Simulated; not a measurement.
# Relaxation around Ba on the Sr site in SrAl₂S₄

Ba on the Sr site in SrAl₂S₄, a crystal with space group Cccm: neutral, in a supercell of 56 atoms. The atoms were relaxed with PBEsol.

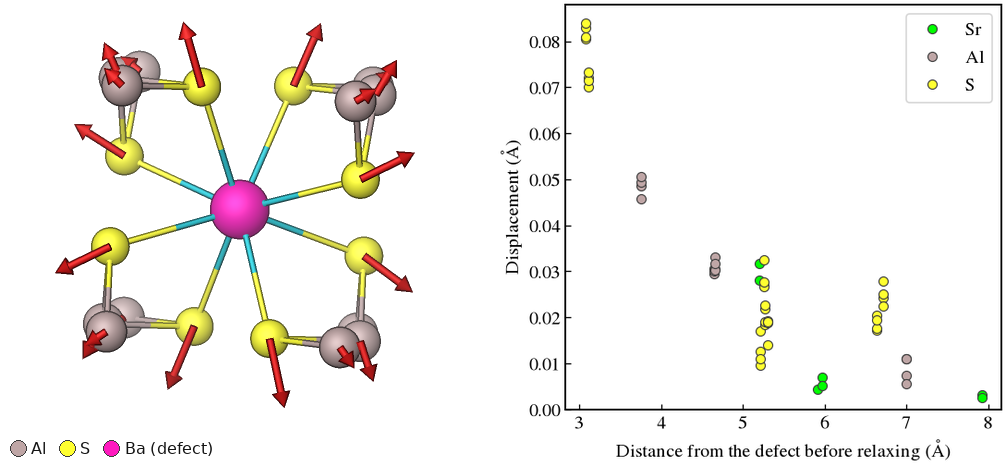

Left: the surroundings of the defect before relaxing, with arrows 18 times as long as the displacements. Right: how far each other atom moves.

The nearest neighbours of the Ba atom are eight S. Their distance from it grows from 3.09 to 3.16 Å on average. The largest displacement of another atom is 0.08 Å; beyond 5.9 Å, half the shortest distance between a defect and its periodic image, no atom moves by more than 0.03 Å.

Measured cost: 22 s on 4 threads of Arm Neoverse V2, shared host (relaxation of atoms, PBEsol, BaSr7Al16S32, 56 atoms, k-mesh 1×1×1, cutoff 420 eV).
